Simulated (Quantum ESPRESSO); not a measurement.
**Si: single-point calculation**

Si (Fd-3m, 2 atoms in the cell), computed with Kohn-Sham DFT of a periodic cell, PBE, SG15 PBE 1.2, no spin polarisation (Quantum ESPRESSO 7.5).

The structure derives from a Materials Project entry.

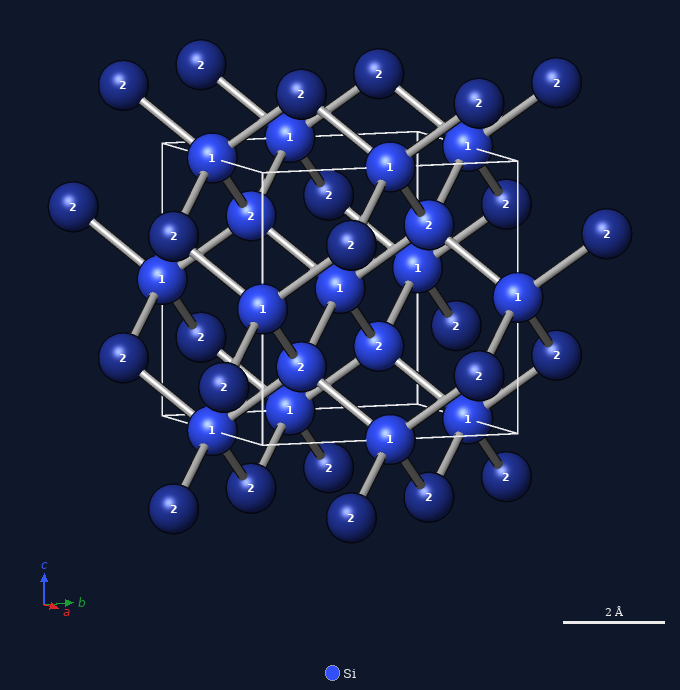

**Figure 1.** The structure (ball-and-stick view of the cell 4 times as large as that of the calculation, set on its symmetry axes, seen slightly off an axis; neighbours outside the cell are drawn fainter; atoms are numbered from 1 in the order of the input). An atom can appear more than once, as a periodic image.

## The input
```
&CONTROL
  calculation = 'scf'
  prefix = 'pwscf'
  outdir = './tmp'
  pseudo_dir = './pseudo'
  tprnfor = .true.
  tstress = .true.
  disk_io = 'nowf'
/
&SYSTEM
  ibrav = 0
  nat = 2
  ntyp = 1
  ecutwfc = 40
  nbnd = 9
  occupations = 'smearing'
  smearing = 'fd'
  degauss = 0.00367493
/
&ELECTRONS
  conv_thr = 4d-10
  electron_maxstep = 120
  mixing_beta = 0.5
/
ATOMIC_SPECIES
Si    28.0850 Si_ONCV_PBE-1.2.upf
CELL_PARAMETERS angstrom
   0.0000000000    2.7218511865    2.7218511865
   2.7218511865    0.0000000000    2.7218511865
   2.7218511865    2.7218511865    0.0000000000
ATOMIC_POSITIONS crystal
Si     0.5000000000    0.5000000000    0.5000000000
Si     0.7500000000    0.7500000000    0.7500000000
K_POINTS automatic
6 6 6 0 0 0
```

Machine: 2 threads of Arm Neoverse V1, 24 GiB of memory available, shared host.

Run as:
```bash
OMP_NUM_THREADS=1 mpirun -n 2 pw.x -nk 2 -in pw.in > pw.out
```

## What the program printed
```
This program is part of the open-source Quantum ESPRESSO suite
     for quantum simulation of materials; please cite
         "P. Giannozzi et al., J. Phys.:Condens. Matter 21 395502 (2009);
         "P. Giannozzi et al., J. Phys.:Condens. Matter 29 465901 (2017);
         "P. Giannozzi et al., J. Chem. Phys. 152 154105 (2020);
          URL
     in publications or presentations arising from this work. More details at

     Message from routine setup:
     using ibrav=0 with symmetry is DISCOURAGED, use correct ibrav instead

     K-points division:     npool     =       2
     Subspace diagonalization in iterative solution of the eigenvalue problem:
     a serial algorithm will be used

     G-vector sticks info
     --------------------
     sticks:   dense  smooth     PW     G-vecs:    dense   smooth      PW
     Sum         583     583    187                 9377     9377    1639

     Using Slab Decomposition

     bravais-lattice index     =            0
     lattice parameter (alat)  =       7.2741  a.u.
     unit-cell volume          =     272.1571 (a.u.)^3
     number of atoms/cell      =            2
     number of atomic types    =            1
     number of electrons       =         8.00
     number of Kohn-Sham states=            9
     kinetic-energy cutoff     =      40.0000  Ry
     charge density cutoff     =     160.0000  Ry
     scf convergence threshold =      4.0E-10
     mixing beta               =       0.5000
     number of iterations used =            8  plain     mixing
     Exchange-correlation= PBE
                           (   1   4   3   4   0   0   0)

     celldm(1)=   7.274083  celldm(2)=   0.000000  celldm(3)=   0.000000
     celldm(4)=   0.000000  celldm(5)=   0.000000  celldm(6)=   0.000000

     crystal axes: (cart. coord. in units of alat)
               a(1) = (   0.000000   0.707107   0.707107 )
               a(2) = (   0.707107   0.000000   0.707107 )
               a(3) = (   0.707107   0.707107   0.000000 )

     reciprocal axes: (cart. coord. in units 2 pi/alat)
               b(1) = ( -0.707107  0.707107  0.707107 )
               b(2) = (  0.707107 -0.707107  0.707107 )
               b(3) = (  0.707107  0.707107 -0.707107 )

     PseudoPot. # 1 for Si read from file:
     Si_ONCV_PBE-1.2.upf
     Pseudo is Norm-conserving, Zval =  4.0
     Generated using ONCVPSP code by D. R. Hamann
     Using radial grid of  602 points,  4 beta functions with:
                l(1) =   0
                l(2) =   0
                l(3) =   1
                l(4) =   1

     atomic species   valence    mass     pseudopotential
     Si                4.00    28.08500     Si( 1.00)

     48 Sym. Ops., with inversion, found (24 have fractional translation)

   Cartesian axes

     site n.     atom                  positions (alat units)
         1        Si     tau(   1) = (   0.7071068   0.7071068   0.7071068  )
         2        Si     tau(   2) = (   1.0606602   1.0606602   1.0606602  )

     number of k points=    16  Fermi-Dirac smearing, width (Ry)=  0.0037
                       cart. coord. in units 2pi/alat
        k(    1) = (   0.0000000   0.0000000   0.0000000), wk =   0.0092593
        k(    2) = (   0.1178511   0.1178511  -0.1178511), wk =   0.0740741
        k(    3) = (   0.2357023   0.2357023  -0.2357023), wk =   0.0740741
        k(    4) = (  -0.3535534  -0.3535534   0.3535534), wk =   0.0370370
        k(    5) = (   0.2357023   0.0000000  -0.0000000), wk =   0.0555556
        k(    6) = (   0.3535534   0.1178511  -0.1178511), wk =   0.2222222
        k(    7) = (  -0.2357023  -0.4714045   0.4714045), wk =   0.2222222
        k(    8) = (  -0.1178511  -0.3535534   0.3535534), wk =   0.2222222
        k(    9) = (   0.0000000  -0.2357023   0.2357023), wk =   0.1111111
        k(   10) = (   0.4714045   0.0000000  -0.0000000), wk =   0.0555556
        k(   11) = (  -0.1178511  -0.5892557   0.5892557), wk =   0.2222222
        k(   12) = (  -0.0000000  -0.4714045   0.4714045), wk =   0.1111111
        k(   13) = (  -0.7071068   0.0000000   0.0000000), wk =   0.0277778
        k(   14) = (  -0.2357023  -0.4714045   0.7071068), wk =   0.2222222
        k(   15) = (  -0.1178511  -0.3535534   0.5892557), wk =   0.2222222
        k(   16) = (  -0.7071068   0.2357023   0.0000000), wk =   0.1111111

     Dense  grid:     9377 G-vectors     FFT dimensions: (  32,  32,  32)

     Initial potential from superposition of free atoms

     starting charge       7.9075, renormalised to       8.0000
     Starting wfcs are random

     Self-consistent Calculation

     iteration #  1     ecut=    40.00 Ry     beta= 0.50
     Davidson diagonalization with overlap
     ethr =  1.00E-02,  avg # of iterations =  7.6

     Threshold (ethr) on eigenvalues was too large:
     Diagonalizing with lowered threshold

     Davidson diagonalization with overlap
     ethr =  6.52E-04,  avg # of iterations =  1.6

     total energy              =     -15.76373128 Ry
     estimated scf accuracy    <       0.05327685 Ry

     iteration #  2     ecut=    40.00 Ry     beta= 0.50
     Davidson diagonalization with overlap
     ethr =  6.66E-04,  avg # of iterations =  1.0

     total energy              =     -15.76376141 Ry
     estimated scf accuracy    <       0.00914451 Ry

     iteration #  3     ecut=    40.00 Ry     beta= 0.50
     Davidson diagonalization with overlap
     ethr =  1.14E-04,  avg # of iterations =  2.9

     total energy              =     -15.76423921 Ry
     estimated scf accuracy    <       0.00014510 Ry

     iteration #  4     ecut=    40.00 Ry     beta= 0.50
     Davidson diagonalization with overlap
     c_bands:  1 eigenvalues not converged
     ethr =  1.81E-06,  avg # of iterations =  7.9

     total energy              =     -15.76426124 Ry
     estimated scf accuracy    <       0.00000021 Ry

     iteration #  5     ecut=    40.00 Ry     beta= 0.50
     Davidson diagonalization with overlap
     ethr =  2.68E-09,  avg # of iterations =  3.5

     total energy              =     -15.76426182 Ry
     estimated scf accuracy    <       0.00000002 Ry

     iteration #  6     ecut=    40.00 Ry     beta= 0.50
     Davidson diagonalization with overlap
     ethr =  2.44E-10,  avg # of iterations =  2.1

     End of self-consistent calculation

          k = 0.0000 0.0000 0.0000 (  1211 PWs)   bands (ev):

    -5.7553   6.1563   6.1563   6.1563   8.7112   8.7112   8.7112   9.4082
    13.8339

          k = 0.1179 0.1179-0.1179 (  1173 PWs)   bands (ev):

    -5.3966   3.7805   5.7117   5.7117   8.4679   9.3525   9.3525  11.5244
    13.2063

          k = 0.2357 0.2357-0.2357 (  1167 PWs)   bands (ev):

    -4.3884   0.8439   5.1670   5.1670   7.8730   9.6487   9.6487  13.9836
    14.0958

          k =-0.3536-0.3536 0.3536 (  1170 PWs)   bands (ev):

    -3.4434  -0.7784   4.9706   4.9706   7.6459   9.4841   9.4841  13.8588
    16.6322

          k = 0.2357 0.0000-0.0000 (  1171 PWs)   bands (ev):

    -5.2744   4.1087   4.9768   4.9768   7.8541  10.4044  10.4752  10.4752
    12.6957

          k = 0.3536 0.1179-0.1179 (  1164 PWs)   bands (ev):

    -4.4647   1.7301   4.1765   4.4285   8.1090  10.1852  10.6499  11.2013
    15.1782

          k =-0.2357-0.4714 0.4714 (  1153 PWs)   bands (ev):

    -3.2837  -0.4216   3.3971   4.3985   8.1800  10.2341  10.7550  12.5357
    15.5312

          k =-0.1179-0.3536 0.3536 (  1166 PWs)   bands (ev):

    -3.6649   0.1724   3.1303   4.8732   8.5815  10.2453  10.3663  13.3936
    13.4440

          k = 0.0000-0.2357 0.2357 (  1175 PWs)   bands (ev):

    -4.8123   2.4443   3.7657   5.5981   9.1598   9.6994   9.9741  11.7720
    12.2334

          k = 0.4714 0.0000-0.0000 (  1174 PWs)   bands (ev):

    -3.8636   1.1496   3.7627   3.7627   6.8790   8.1373  13.3681  13.3681
    15.8846

          k =-0.1179-0.5893 0.5893 (  1155 PWs)   bands (ev):

    -2.7083  -0.3948   2.5570   3.6273   7.2133   8.8573  13.5596  13.5739
    16.7060

          k =-0.0000-0.4714 0.4714 (  1141 PWs)   bands (ev):

    -2.5157  -0.5964   1.7822   4.0660   7.7127  11.9218  12.5957  13.1735
    13.5255

          k =-0.7071 0.0000 0.0000 (  1162 PWs)   bands (ev):

    -1.6383  -1.6383   3.3316   3.3316   6.8620   6.8620  16.1927  16.1927
    17.0442

          k =-0.2357-0.4714 0.7071 (  1173 PWs)   bands (ev):

    -3.4819   0.5227   2.6177   3.8839   8.9921   9.8513  10.3535  13.1715
    15.0877

          k =-0.1179-0.3536 0.5893 (  1164 PWs)   bands (ev):

    -2.5060  -0.6667   2.1790   3.4218   9.4970   9.6827  12.2164  12.6296
    13.6557

          k =-0.7071 0.2357 0.0000 (  1166 PWs)   bands (ev):

    -1.5209  -1.5209   2.5452   2.5452   8.8885   8.8885  12.8713  12.8714
    16.6485

     the Fermi energy is     6.4784 ev

!    total energy              =     -15.76426182 Ry
     estimated scf accuracy    <          2.3E-10 Ry
     smearing contrib. (-TS)   =      -0.00000265 Ry
     internal energy E=F+TS    =     -15.76425917 Ry

     The total energy is F=E-TS. E is the sum of the following terms:
     one-electron contribution =       4.69041045 Ry
     hartree contribution      =       1.11188282 Ry
     xc contribution           =      -4.80989339 Ry
     ewald contribution        =     -16.75665905 Ry

     convergence has been achieved in   6 iterations

     Forces acting on atoms (cartesian axes, Ry/au):

     atom    1 type  1   force =     0.00000000    0.00000000   -0.00000000
     atom    2 type  1   force =    -0.00000000   -0.00000000    0.00000000

     Total force =     0.000000     Total SCF correction =     0.000000

     Computing stress (Cartesian axis) and pressure

          total   stress  (Ry/bohr**3)                   (kbar)     P=       17.31
   0.00011770   0.00000000  -0.00000000           17.31        0.00       -0.00
   0.00000000   0.00011770  -0.00000000            0.00       17.31       -0.00
  -0.00000000  -0.00000000   0.00011770           -0.00       -0.00       17.31

=------------------------------------------------------------------------------=
   JOB DONE.
=------------------------------------------------------------------------------=
```

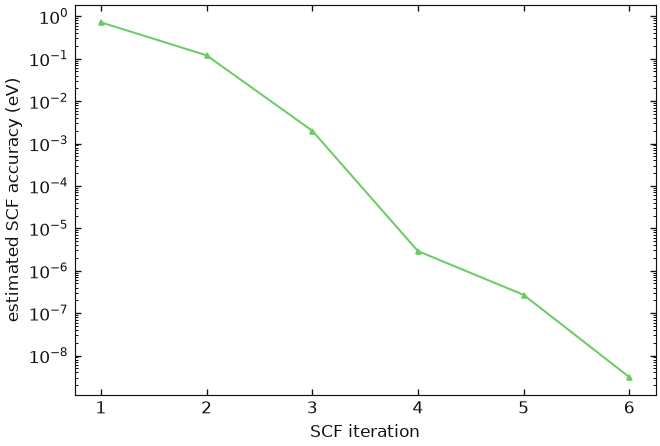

**Figure 2.** Convergence of the self-consistent field: estimated SCF accuracy against the iteration. The field takes 6 iterations in all.

## Key numbers

- outcome: converged
- space group (tolerance 0.01 Å): Fd-3m (227)
- electrons treated: 8
- free energy: −214.4837 eV
- Fermi energy: 6.478 eV
- gap on the k-point mesh: 0.71 eV
- pressure: 1.73 GPa
- largest force (length of the vector): under 0.001 eV/Å
- wall time: 1.6 s (CPU time 3 s)
- peak memory: 0.1 GiB
